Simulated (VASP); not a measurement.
# Lattice of YPd3 across functionals and dispersion corrections

Which functional gives the lattice of YPd3 as experiment finds it, and is a dearer one worth its cost? The levels: PBEsol, LDA, PBE, r2SCAN and PBEsol + D3(BJ). The start is a cell from a database of measured crystal structures.

Method: PBEsol; plane waves and PAW (Y_sv, Pd), in the first sound run; inputs show where later runs differ, in VASP 6.6.1.

## (1) Starting point

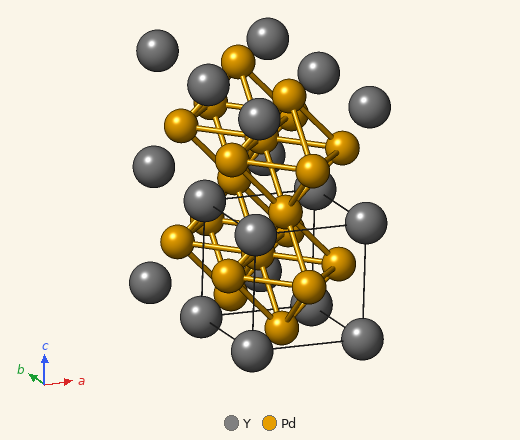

Start, viewed slightly off an axis; yttrium grey, palladium orange. 1×2×2 cells are drawn. Some periodic images of atoms are drawn too.

As a file:

```xyz
4
Lattice="4.0730 0.0000 0.0000 0.0000 4.0730 0.0000 0.0000 0.0000 4.0730" Properties=species:S:1:pos:R:3 pbc="T T T"
Y     0.0000    0.0000    0.0000
Pd    0.0000    2.0365    2.0365
Pd    2.0365    0.0000    2.0365
Pd    2.0365    2.0365    0.0000
```

## (2) Relaxation with PBEsol

The start need not lie at this functional's minimum. ISIF = 3 frees volume, shape and positions, and EDIFFG sets the threshold on forces and stress at which the search stops. PBEsol restores the gradient expansion of exchange and is tuned for the cells of solids.

Contents of INCAR:

```
SYSTEM = YPd3
PREC = Accurate
ENCUT = 520
EDIFF = 1E-06
NELM = 100
ISMEAR = -1
SIGMA = 0.05
LREAL = .FALSE.
ALGO = Normal
GGA = PS
NBANDS = 26
LASPH = .TRUE.
LORBIT = 11
LWAVE = .FALSE.
LCHARG = .FALSE.
KPAR = 2
IBRION = 2
NSW = 60
ISIF = 3
EDIFFG = -0.01
```

Contents of POSCAR:

```
YPd3
1.0
    4.0730000000      0.0000000000      0.0000000000
    0.0000000000      4.0730000000      0.0000000000
    0.0000000000      0.0000000000      4.0730000000
Y Pd
1 3
Direct
    0.0000000000      0.0000000000      0.0000000000
    0.0000000000      0.5000000000      0.5000000000
    0.5000000000      0.0000000000      0.5000000000
    0.5000000000      0.5000000000      0.0000000000
```

Contents of KPOINTS:

```
Automatic mesh
0
Gamma
6 6 6
0 0 0
```

PAW data sets: Y_sv and Pd (PBE family, release 64).

Launch:

```console
$ mpirun -np 2 vasp_std
```

Output:

```text
[banner, memory and clock lines left out]
running    2 mpi-ranks, on    1 nodes
 distrk:  each k-point on    1 cores,    2 groups
 distr:  one band on    1 cores,    1 groups

 POSCAR found type information on POSCAR Y Pd
 POSCAR found :  2 types and       4 ions
|                                                                             |
|               ----> ADVICE to this user running VASP <----                  |
|                                                                             |
|     You enforced a specific xc type in the INCAR file but a different       |
|     [... a line on the potential file left out ...]
|     I HOPE YOU KNOW WHAT YOU ARE DOING!                                     |
|                                                                             |

 LDA part: xc-table for (Slater+PW92), standard interpolation
 POSCAR, INCAR and KPOINTS ok, starting setup
 FFT: planning ... GRIDC
 FFT: planning ... GRID_SOFT
 FFT: planning ... GRID
 WAVECAR not read
 entering main loop
       N       E                     dE             d eps       ncg     rms          rms(c)
DAV:   1     0.254552901592E+03    0.25455E+03   -0.21350E+04  1040   0.156E+03
DAV:   2    -0.186959213241E+02   -0.27325E+03   -0.26439E+03  1128   0.356E+02
DAV:   3    -0.290236581599E+02   -0.10328E+02   -0.10139E+02  1376   0.608E+01
DAV:   4    -0.292746761251E+02   -0.25102E+00   -0.25025E+00  1312   0.827E+00
DAV:   5    -0.292815110438E+02   -0.68349E-02   -0.68327E-02  1278   0.111E+00    0.415E+01
DAV:   6    -0.284231443277E+02    0.85837E+00   -0.46432E+00  1050   0.148E+01    0.196E+01
DAV:   7    -0.283037814274E+02    0.11936E+00   -0.24161E+00  1212   0.951E+00    0.153E+01
DAV:   8    -0.281381905827E+02    0.16559E+00   -0.96428E-01  1232   0.660E+00    0.248E+00
DAV:   9    -0.281288592936E+02    0.93313E-02   -0.81186E-02  1100   0.192E+00    0.134E+00
DAV:  10    -0.281282337342E+02    0.62556E-03   -0.44218E-03  1268   0.434E-01    0.166E-01
DAV:  11    -0.281282921616E+02   -0.58427E-04   -0.76523E-04  1162   0.187E-01    0.216E-01
DAV:  12    -0.281282251733E+02    0.66988E-04   -0.22242E-04  1066   0.892E-02    0.254E-02
DAV:  13    -0.281282257251E+02   -0.55186E-06   -0.99096E-06  1166   0.193E-02
   1 F= -.28128226E+02 E0= -.28115469E+02  d E =-.281282E+02
 curvature:   0.00 expect dE= 0.000E+00 dE for cont linesearch  0.000E+00
 trial: gam= 0.00000 g(F)=  0.000E+00 g(S)=  0.195E-01 ort = 0.000E+00 (trialstep = 0.100E+01)
 search vector abs. value=  0.195E-01
 bond charge predicted
       N       E                     dE             d eps       ncg     rms          rms(c)
DAV:   1    -0.285400078786E+02   -0.41178E+00   -0.63483E+00  1048   0.196E+01    0.683E+00
DAV:   2    -0.282801870374E+02    0.25982E+00   -0.33546E+00  1222   0.123E+01    0.417E+00
DAV:   3    -0.281332435344E+02    0.14694E+00   -0.41365E-01  1170   0.450E+00    0.872E-01
DAV:   4    -0.281261907554E+02    0.70528E-02   -0.14549E-01  1292   0.165E+00    0.170E+00
DAV:   5    -0.281249587956E+02    0.12320E-02   -0.76848E-03  1244   0.448E-01    0.122E+00
DAV:   6    -0.281261904499E+02   -0.12317E-02   -0.16596E-03  1122   0.248E-01    0.576E-01
DAV:   7    -0.281265450536E+02   -0.35460E-03   -0.20254E-03  1346   0.266E-01    0.895E-02
DAV:   8    -0.281265260524E+02    0.19001E-04   -0.12475E-04  1444   0.628E-02    0.442E-02
DAV:   9    -0.281265263687E+02   -0.31629E-06   -0.40260E-05  1286   0.360E-02    0.598E-02
DAV:  10    -0.281265295237E+02   -0.31550E-05   -0.15908E-05  1050   0.295E-02    0.124E-02
DAV:  11    -0.281265294879E+02    0.35897E-07   -0.14553E-06   898   0.708E-03
   2 F= -.28126529E+02 E0= -.28113581E+02  d E =0.169624E-02
 trial-energy change:    0.001696  1 .order    0.002075   -0.019472    0.023622
 step:   0.4650(harm=  0.4518)  dis= 0.00000  next Energy=   -28.132791 (dE=-0.456E-02)
 bond charge predicted
       N       E                     dE             d eps       ncg     rms          rms(c)
DAV:   1    -0.282467506829E+02   -0.12022E+00   -0.17975E+00  1040   0.106E+01    0.340E+00
DAV:   2    -0.281659689971E+02    0.80782E-01   -0.81578E-01  1230   0.609E+00    0.195E+00
DAV:   3    -0.281347035862E+02    0.31265E-01   -0.10539E-01  1194   0.217E+00    0.480E-01
DAV:   4    -0.281323355611E+02    0.23680E-02   -0.38037E-02  1370   0.893E-01    0.593E-01
DAV:   5    -0.281322537571E+02    0.81804E-04   -0.13996E-03  1166   0.227E-01    0.446E-01
DAV:   6    -0.281327739097E+02   -0.52015E-03   -0.58489E-04  1140   0.151E-01    0.575E-02
DAV:   7    -0.281328158841E+02   -0.41974E-04   -0.17904E-04  1586   0.654E-02    0.374E-02
DAV:   8    -0.281328199173E+02   -0.40332E-05   -0.32891E-05  1476   0.278E-02    0.643E-02
DAV:   9    -0.281328179179E+02    0.19994E-05   -0.81057E-06  1028   0.192E-02    0.128E-02
DAV:  10    -0.281328176933E+02    0.22459E-06   -0.72796E-07   634   0.418E-03
   3 F= -.28132818E+02 E0= -.28119956E+02  d E =-.459197E-02
 curvature:  -0.23 expect dE=-0.751E-09 dE for cont linesearch -0.751E-09
 trial: gam= 0.00000 g(F)=  0.421E-64 g(S)=  0.333E-08 ort =-0.805E-05 (trialstep = 0.893E+00)
 search vector abs. value=  0.343E-08
 reached required accuracy - stopping structural energy minimisation
```

The job ended after 24 s (2 MPI ranks of Intel Xeon 6975P-C (Granite Rapids), shared host; peak memory 0.38 GiB).

Lines that name or quote the potential files are left out of all logs, and their timing lines are given in words.

Parts of OUTCAR (step 2):

```text
ion  position               nearest neighbor table
   1  0.000  0.000  0.000-   2 2.88   3 2.88   4 2.88   2 2.88   3 2.88   2 2.88   4 2.88   2 2.88
                             3 2.88   4 2.88   3 2.88   4 2.88
   2  0.000  0.500  0.500-   1 2.88   3 2.88   4 2.88   1 2.88   4 2.88   1 2.88   3 2.88   1 2.88
                             3 2.88   4 2.88   4 2.88   3 2.88
   3  0.500  0.000  0.500-   1 2.88   2 2.88   4 2.88   1 2.88   4 2.88   2 2.88   4 2.88   4 2.88
                             1 2.88   2 2.88   1 2.88   2 2.88
   4  0.500  0.500  0.000-   1 2.88   2 2.88   3 2.88   2 2.88   3 2.88   1 2.88   3 2.88   3 2.88
                             1 2.88   2 2.88   2 2.88   1 2.88

  LATTYP: Found a simple cubic cell.
 ALAT       =     4.0730000000

 Subroutine GETGRP returns: Found 48 space group operations
 (whereof 48 operations were pure point group operations)

The static configuration has the point symmetry O_h .

 Found     20 irreducible k-points:

   k-points           NKPTS =     20   k-points in BZ     NKDIM =     20   number of bands    NBANDS=     26

   dimension x,y,z NGX =    30 NGY =   30 NGZ =   30
   dimension x,y,z NGXF=    60 NGYF=   60 NGZF=   60

   ENCUT  =  520.0 eV  38.22 Ry    6.18 a.u.   7.57  7.57  7.57*2*pi/ulx,y,z

   NELECT =      41.0000    total number of electrons

 k-points in reciprocal lattice and weights: Automatic mesh
   0.00000000  0.00000000  0.00000000       0.005
   0.16666667  0.00000000  0.00000000       0.028
   0.33333333  0.00000000  0.00000000       0.028
   0.50000000  0.00000000  0.00000000       0.014
   0.16666667  0.16666667  0.00000000       0.056
   0.33333333  0.16666667  0.00000000       0.111
   0.50000000  0.16666667  0.00000000       0.056
   0.33333333  0.33333333  0.00000000       0.056
   0.50000000  0.33333333  0.00000000       0.056
[...]
0.50000000  0.50000000  0.33333333       0.028
   0.50000000  0.50000000  0.50000000       0.005

 average (electrostatic) potential at core
       1 -31.4676       2 -72.0899       3 -72.0899       4 -72.0899

 E-fermi :   7.8532

 k-point     1 :       0.0000    0.0000    0.0000
  band No.  band energies     occupation
    ...
     16       6.8831      2.00000
     17       7.4026      1.99976
     18       7.8609      0.92289
     19       7.8609      0.92289
     20       7.8609      0.92289
     21      11.4815      0.00000
     22      11.4815      0.00000
     23      11.4815      0.00000
     24      11.6331      0.00000
     25      11.6331      0.00000
    ...

 k-point     2 :       0.1667    0.0000    0.0000
  band No.  band energies     occupation
    ...
     16       6.8964      2.00000
     17       7.2230      1.99999
     18       7.3277      1.99995
     19       7.3277      1.99995
     20       7.8614      0.91774
     21       9.6874      0.00000
     22      11.2677      0.00000
     23      11.2677      0.00000
     24      11.4407      0.00000
     25      12.4263      0.00000
    ...

 k-point     3 :       0.3333    0.0000    0.0000
  band No.  band energies     occupation
    ...
     17       6.3748      2.00000
     18       6.6440      2.00000
     19       7.0052      2.00000
     20       7.5945      1.98874
     21       7.8624      0.90796
     22      10.5570      0.00000
     23      10.5570      0.00000
     24      11.0377      0.00000
     25      12.4448      0.00000
     26      13.7574      0.00000

  Total        0.0003032      0.0003032      0.0003032     -0.0000000      0.0000000     -0.0000000
  in kB        0.0072786      0.0072786      0.0072786     -0.0000000      0.0000000     -0.0000000
  external PRESSURE =       0.0072786 kB  Pullay stress =       0.0000000 kB

  energy-cutoff  :      520.00
  volume of cell :       66.74
      direct lattice vectors                 reciprocal lattice vectors
     4.056244237  0.000000000 -0.000000000     0.246533478  0.000000000 -0.000000000
    -0.000000000  4.056244237 -0.000000000    -0.000000000  0.246533478 -0.000000000
     0.000000000  0.000000000  4.056244237     0.000000000  0.000000000  0.246533478

 POSITION                                       TOTAL-FORCE (eV/Angst)
 -----------------------------------------------------------------------------------
      0.00000      0.00000      0.00000         0.000000     -0.000000      0.000000
     -0.00000      2.02812      2.02812        -0.000000      0.000000      0.000000
      2.02812      0.00000      2.02812         0.000000      0.000000      0.000000
      2.02812      2.02812     -0.00000         0.000000     -0.000000      0.000000
 -----------------------------------------------------------------------------------
    total drift:                                0.000000      0.000000     -0.000000

  FREE ENERGIE OF THE ION-ELECTRON SYSTEM (eV)
  ---------------------------------------------------
  free  energy   TOTEN  =       -28.1328176933 eV

  energy  without entropy=      -28.1070941663  energy(sigma->0) =      -28.11995593

 reached required accuracy - stopping structural energy minimisation

 total charge
# of ion       s       p       d       f       tot
--------------------------------------------------
    1        2.279   6.456   1.127   0.090   9.952
    2        0.511   0.411   8.574   0.000   9.496
    3        0.511   0.411   8.574   0.000   9.496
    4        0.511   0.411   8.574   0.000   9.496
--------------------------------------------------
tot          3.813   7.689  26.848   0.090  38.440

[... 3 further parts left out ...]
```

CONTCAR:

```
YPd3
   1.00000000000000
     4.0562442365717821    0.0000000000000000   -0.0000000000000000
    -0.0000000000000000    4.0562442365717821   -0.0000000000000000
     0.0000000000000000    0.0000000000000000    4.0562442365717821
  Y               Pd
     1     3
Direct
     0.0000000000000000    0.0000000000000000    0.0000000000000000
     0.0000000000000000    0.5000000000000000    0.5000000000000000
     0.5000000000000000    0.0000000000000000    0.5000000000000000
     0.5000000000000000    0.5000000000000000    0.0000000000000000
```

This run has no spin polarisation. Its electron count is odd, so without a moment it is a metal by construction. The k-mesh is coarse for a metal. The PAW data sets were made with PBE, which is usual practice but a small mismatch for other functionals. The run keeps the 48 symmetry operations of its start, so it cannot find a distortion of lower symmetry.

Step by step:

```tsv
step	energy less that of the first step (eV)	largest force (eV/Å)	pressure (GPa)	volume (Å³)
1	0.0000	0.0000	-1.74	67.57
2	0.0017	0.0000	2.17	65.79
3	-0.0046	0.0000	0.00	66.74
```

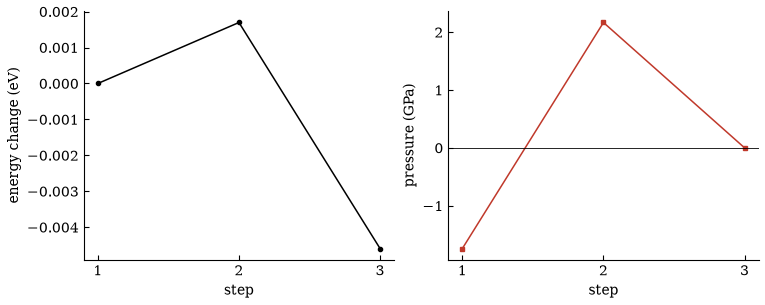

Energy and pressure along the relaxation.

```tsv
conventional cell, symmetrised	before	after	change
a (Å)	4.073	4.056	-0.4 %
b (Å)	4.073	4.056	-0.4 %
c (Å)	4.073	4.056	-0.4 %
volume (Å³/atom)	16.89	16.68	-1.2 %
```

Final coordinates:

```xyz
4
Lattice="4.0562 0.0000 0.0000 0.0000 4.0562 0.0000 0.0000 0.0000 4.0562" Properties=species:S:1:pos:R:3 pbc="T T T"
Y     0.0000    0.0000    0.0000
Pd    0.0000    2.0281    2.0281
Pd    2.0281    0.0000    2.0281
Pd    2.0281    2.0281    0.0000
```

This step gave:

```
electrons                       : 41
bands                           : 26
irreducible k-points            : 20
symmetry operations             : 48
free energy (TOTEN)             : -28.13 eV
energy at zero smearing         : -28.12 eV
Fermi energy                    : 7.853 eV
pressure                        : 7.28e-4 GPa
metallic                        : yes
SCF cycles over all ionic steps : 34
```

It ends with forces that vanish by symmetry and a pressure of 0.00 GPa. The volume lies -1.2 % from that of the database's start, which holds the thermal and zero-point expansion of its experiment. The conventional cell has a = 4.056 Å.

(Part 1 of 3 ends here.)

[Lines on the potential files, build, host, timing and source positions are cut from VASP's logs without a mark.]

[Logs are printed without paths, hosts, clocks, repeated set-up lines and the standing remarks that a program may print on its own settings, such as how far it seeks lower states.]

[Hosts, paths, dates, database ids (printed as entryN), source tags and the programs' standing remarks are cut or masked in the printed files.]

[A measured line is paired with the nearest computed mode of its activity, which favours agreement.]

[In band tables of VASP the shares of atoms and orbitals are scaled to a sum of 1 inside the atoms' spheres.]
